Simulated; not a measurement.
# GaH3O: single-point calculation

- system: GaH3O
- method: RKS BHLYP-D4/def2-TZVPP

The geometry comes from this level: PBE0-D4/def2-TZVP.

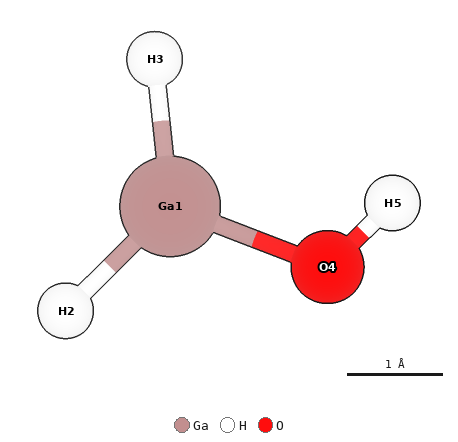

Figure 1. The input geometry (ball-and-stick view, seen on its broad side; atoms are numbered from 1 in the order of the input). Sticks mark near contacts.

The input:
```yaml
crystal:
  periodic: [false, false, false]
  atoms:
    - {symbol: Ga, position_ang: [-0.972911, 0.627998, -0.866041]}
    - {symbol: H, position_ang: [-0.503312, -0.290103, -2.030800]}
    - {symbol: H, position_ang: [-2.430674, 0.923979, -0.379853]}
    - {symbol: O, position_ang: [0.366890, 1.430820, 0.004190]}
    - {symbol: H, position_ang: [0.082626, 1.998155, 0.723452]}
basis:
  gaussian: {orbitals: def2-TZVPP}
hamiltonian: {xc: {name: BHLYP}, dispersion: d4}
```

Run on 4 threads of Arm Neoverse V2, 23 GiB of memory available, shared host.

Command:
```bash
dft run in.yaml --threads 4 --pin off --events-out ev --progress --plain --max-ram 9574MiB
```

What the program printed:
```
Functional definition: BHLYP
  name "BHLYP"
  cite "Becke, J. Chem. Phys. 98, 1372 (1993) doi:10.1063/1.464304"
  cite "Becke, Phys. Rev. A 38, 3098 (1988) doi:10.1103/PhysRevA.38.3098"
  cite "Lee, Yang & Parr, Phys. Rev. B 37, 785 (1988) doi:10.1103/PhysRevB.37.785"
  parameter a = 0.5
  exchange = (1 - a)*b88_x + a*exact_x
  correlation = lyp_c
807 factors; their error is unknown
mean field evaluation 1: about -54468.5075 eV, gradient 5.3e1 eV
mean field evaluation 2: about -54460.4217 eV, gradient 8.4e1 eV
mean field evaluation 4: about -54473.0774 eV, gradient 1.7e0 eV
mean field evaluation 8: about -54473.4791 eV, gradient 2.9e-2 eV
mean field -54473.47912154 eV, -2001.8634342663 hartree, gradient 3.9e-5 eV, S^2 0.000000; 0 other end points of the search recorded, 0 dependent functions left out
reference -54473.47926913 eV, -2001.8634396902 hartree; 21, 21 occupied and 100, 100 virtual orbitals, 807 factors
Total energy: -54473.55053832 eV, -2001.8660587847 hartree
```

Key numbers:

- outcome: converged
- total energy: −54473.5505 eV
- mean-field energy: −54473.4793 eV
- dispersion energy: −0.0713 eV
- SCF solution under orbital rotations: stable
- wall time: 0.55 s (CPU time 1.8 s)
- peak memory: 0.44 GiB
